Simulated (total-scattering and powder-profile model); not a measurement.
# Peak widths in the powder pattern of Co₂PO₄F: size and strain

Co₂PO₄F in the monoclinic space group C2/c, a = 13.170 Å, b = 6.480 Å, c = 9.852 Å and β = 119.3° (computed by DFT). The lines were simulated for Cu Kα₁ and Kα₂ radiation with everything equal but the crystallites: large ones, ones of 100 nm and 20 nm, and ones with a microstrain of 0.4 %. The left panel shows the shape that the simulation gives one line, without its neighbours; the right one shows the widths of all lines. All widths are those of the Kα₁ line alone; the Kα₂ line beside it widens the peak that is measured.

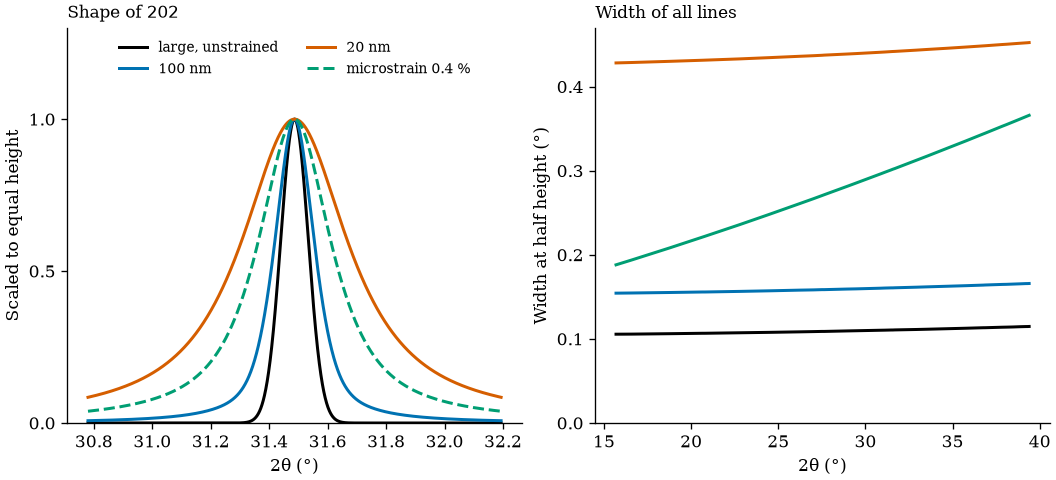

(202) at 31.5° is 0.111° wide for large, unstrained crystallites, which is the instrument's share, and 0.442° for crystallites of 20 nm. Scherrer's formula D = 0.9λ/(β cos θ), with the difference of 0.331° as β, gives 25 nm against the 20 nm put in; the two widths don't simply add, since the instrument's part is Gaussian and that of the size Lorentzian. Microstrain, a spread of the lattice constants, broadens lines by 4ε tan θ and so acts most at high angles (0.188° to 0.366° wide over this range at 0.4 %), while the size broadens them by 1/cos θ, nearly evenly at low angles. That difference tells the two apart. The run says nothing on whether this crystal structure is the stable one.
